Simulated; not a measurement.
# KBr (Fm-3m):V_Br-H2, thermodynamic levels from a 54-atom cell, part 2 of 2

Charge states of V_Br-H2 in KBr (Fm-3m), set against the band edges. Model: a cell of 54 host atoms with 1 Br taken out and 2 H put in.

Place-levels on PBEsol runs: charge-transition levels and formation energies with image-charge correction and potential alignment at the atomic sites; PAW set soft_1.

So far. Step 3 (Placing the levels, PBEsol): Under PBEsol the gap is 4.34 eV, (+1/0) 3.80, (0/−1) 4.01 eV.

## (3) Placing the levels, PBEsol (continued)

Levels between the charges placed, in eV above the valence top:

```
        gap (eV)  (+1/0)  (0/−1)
PBEsol      4.34    3.80    4.01
```

Corrections by state:

```
charge  moment (μB)  image terms and alignment (eV)  band filling (eV)  ε used  over the lowest of its charge, as the program ranks them, band filling apart (eV)
    +1          0.0                           0.197                  -    5.31                                                                              0.000
     0          1.0                           0.000                  -       -                                                                              0.000
    −1          0.0                           0.408                  -    5.31                                                                              0.000
    +1          2.0                           0.190                  -    5.31                                                                              4.206
    −1          2.0                           0.323                  -    5.31                                                                              1.387
```

The charged structures listed were also run neutral, and place-levels reads from each pair, by the potential or the spins, how wide the charge is by which they differ; that can be the carrier of either run.

```
charge  rms radius (Å)  spread where it is widest against the cell (Å)  wide from (Å)  reading
    +1             5.0                                            2.92           1.96     wide
    −1             2.3                                            1.63           1.96   narrow
```

The neutral runs of these pairs need not share the spin of the lowest neutral state, and very wide values only mean spread over the cell.

From the program's caveats on the states, each cut to its opening words:

- charge +1: it parts from the run at its places by a charge that spreads by about 2.9 Å along one vector (2 Å or more is wide), by its potential at epsilon 2.62, taken for [...]
- charge +1, 0 (1 μB), −1, +1 (2 μB), −1 (2 μB): its alignment with the host at atomic sites is doubtful: the cell is too small to show whether the defect's potential has decayed: take a larger one
- charge +1 (2 μB): it parts from the run at its places by a charge that spreads by about 2.6 Å along one vector (2 Å or more is wide), by its potential at epsilon 2.62, taken for [...]
- charge +1 (2 μB): flagged: stability check not made
- charge −1 (2 μB): it parts from the run at its places by a charge that spreads by about 5.4 Å along one vector (2 Å or more is wide), by its potential at epsilon 2.62, taken for [...]
- charge −1 (2 μB): its moments are held at its close (magnetization.spin_locking), by a field of 0.199 eV a Bohr magneton, and its energy and levels are of the state that this [...]

The host's formation energy from the elements is -1.741 eV per atom; it sets how far the chemical potentials can move.

Limit set by the element alone; other compounds of these elements are not counted. Chemical potentials from the elements' reference states: Br 0.00 eV, K -3.48 eV, H 0.00 eV. Formation energy by charge state (Br-rich; gap 4.34 eV):

```
charge  at valence top (eV)  at conduction bottom (eV)  correction included (eV)
    +1                 0.21                       4.55                      0.20
     0                 4.02                       4.02                      0.00
    −1                 8.03                       3.69                      0.41
```

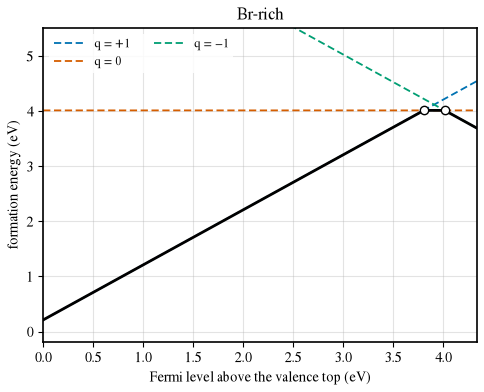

Formation energy against Fermi level; the thick line follows the lowest charge state and circles mark the transition levels.

Limit set by the element alone; other compounds of these elements are not counted. Chemical potentials from the elements' reference states: K 0.00 eV, Br -3.48 eV, H 0.00 eV. Formation energy by charge state (K-rich; gap 4.34 eV):

```
charge  at valence top (eV)  at conduction bottom (eV)  correction included (eV)
    +1                -3.27                       1.07                      0.20
     0                 0.53                       0.53                      0.00
    −1                 4.55                       0.21                      0.41
```

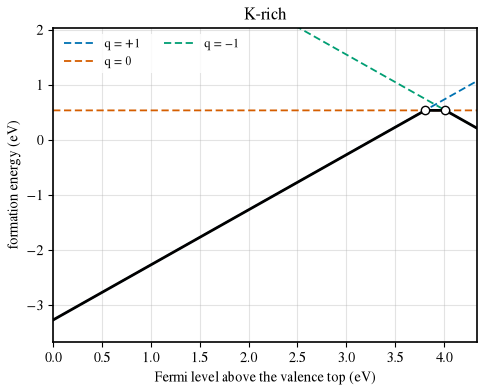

Formation energy against Fermi level; the thick line follows the lowest charge state and circles mark the transition levels.

## (4) place-levels, r2SCAN

r2SCAN on the same structure is run to see how far the result rests on the functional, though not on the errors that semilocal functionals share; the sampling changes too, to one point at (¼, ¼, ¼), so differences hold both changes.

File qm1.r2scan/input.yaml:

```yaml
crystal:
  checkpoint: "../qm1.relax_smeared.run"
  host: checkpoint
total_charge: -1
basis:
  ecutwfc: 500
  xc_grid: 2
hamiltonian:
  xc: r2scan
  pseudopotentials: { kind: paw, paw: { folder: soft_1 } }
kpoints:
  mp_grid: { grid: [1, 1, 1], shift: [0.25, 0.25, 0.25] }
scf:
  occupations: { method: fermi_dirac, width: 0.01 }
  max_iter: 60
output:
  forces: true
  eigenvalues: true
  charged_corrections:
    epsilon: 2.62
    static_epsilon: 5.31
    defect_position: [0.5, 0.5, 0.5]
  eigenstates: { localisation: true }
  populations: true
  band_densities: [{ bands: [v1, v1] }, { bands: [c1, c1] }]
  write_density: true
  write_potential: true
  volumetric_format: npy
  elf: true
checkpoint:
  write: "../qm1.r2scan.run"
  compress: false
  write_wavefunctions: false
  write_every: 100000
```

Wall time 77 s (4 threads of Arm Neoverse V1, shared host); peak memory 4.1 GiB; 5 min of CPU time.

File levels.r2scan.yaml:

```yaml
host:
  run: host.r2scan.run
states: [qm1.r2scan.run, qm1_M2.r2scan.run, q0_M1.r2scan.run, qp1.r2scan.run, qp1_M2.r2scan.run]
geometry_from:
  qm1.r2scan.run: qm1.relax_smeared.run
  qm1_M2.r2scan.run: qm1_M2.relax.run
  q0_M1.r2scan.run: q0_M1.relax.run
  qp1.r2scan.run: qp1.relax.run
  qp1_M2.r2scan.run: qp1_M2.relax.run
chemical_potentials:
  Br:
    energy: -2792.869391
    dataset: "<sha256 of the dataset>"
  H:
    energy: -15.945394
    dataset: "<sha256 of the dataset>"
```

Started as:

```console
$ dft place-levels levels.r2scan.yaml -- --threads 4 --pin off --max-ram 15073MiB
```

Numbers of over 12 decimals in the logs are rounded to 6 here.

Log:

```text
(+1/0) 4.119 eV above the valence edge, 1.023 eV under the conduction edge
(0/-1) 4.303 eV above the valence edge, 0.839 eV under the conduction edge
formation energy of charge +1: +0.384 eV with the Fermi level at the valence edge
formation energy of charge 0: +4.503 eV with the Fermi level at the valence edge
formation energy of charge -1: +8.806 eV with the Fermi level at the valence edge
  edges by r2scan, gap 5.142 eV; the host is sampled to repeats of 13.89 Å
[... the lines on each state left out ...]
```

Wall time 0.3 s (4 threads).

Under r2SCAN the gap is 5.14 eV, (+1/0) 4.12, (0/−1) 4.30 eV; the stage before (PBEsol, at other k-points) gave a gap of 4.34 eV and levels within 0.31 eV of these.

## (5) The ladder

Levels between neighbouring charges, in eV above each run's own valence top:

```
                                        gap (eV)  (+1/0)  (0/−1)  CPU time a state at this stage (restarts are quicker than cold starts)
            PBEsol, 2×2×2 shifted mesh      4.34    3.80    4.01                                                                  17 min
r2SCAN on PBEsol structures, (¼, ¼, ¼)      5.14    4.12    4.30                                                                 9.9 min
```

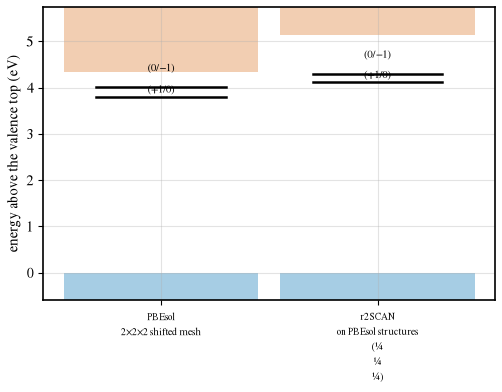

Levels between stable charges at each rung, each against its own band edges (shaded).

## (6) Results

```
gap of the host                                                          : 4.34 eV (PBEsol)
level (plus 1/0)                                                         : 3.80 eV above the valence top
level (0/minus 1)                                                        : 4.01 eV above the valence top
lowest of the charges placed, just above the valence top (0.02 eV)       : +1
lowest of the charges placed, just below the conduction bottom (0.02 eV) : −1
lowest formation energy at mid-gap of the charges run, Br-rich           : 2.38 eV
lowest formation energy at mid-gap of the charges run, K-rich            : -1.10 eV
```

**Reading.** Of the charges placed (−1, 0 and +1), the lowest changes at 3.80 eV (+1/0) and 4.01 eV (0/−1) above the valence top, in a gap of 4.34 eV. (0/−1) lies nearer to a band edge than the share of the finite-size correction in it (0.41 eV), and that correction holds for a localised charge alone. Charges above +1 and below −1 were not placed, so these runs say nothing of levels that involve them. States placed: +1 at 0 μB and 2 μB; 0 at 1 μB; −1 at 0 μB and 2 μB. Other spin states or structures, where not listed, weren't placed. H is taken at its element; compounds, which aren't counted here, bound the chemical potentials and would shift these formation energies. The program doubts the alignment of potentials for at least one state, a sign that the cell is small. Keep in mind: PBEsol makes the gap too small and tends to spread out bound carriers.

[Logs are printed without paths, hosts, clocks, repeated set-up lines and the standing remarks that a program may print on its own settings, such as how far it seeks lower states.]

[Hosts, paths, dates, database ids (printed as entryN), source tags and the programs' standing remarks are cut or masked in the printed files.]

[Where a table of states has a column of steps, it counts the stored structures, which are thinned; the runs took as many ionic steps or more.]

[A defect's name tells the site on which it was built; relaxed atoms can leave that site.]

[For some hosts the program warned that the k-mesh of the response run may be too coarse for force constants and the static dielectric constant; such warnings are not shown here.]
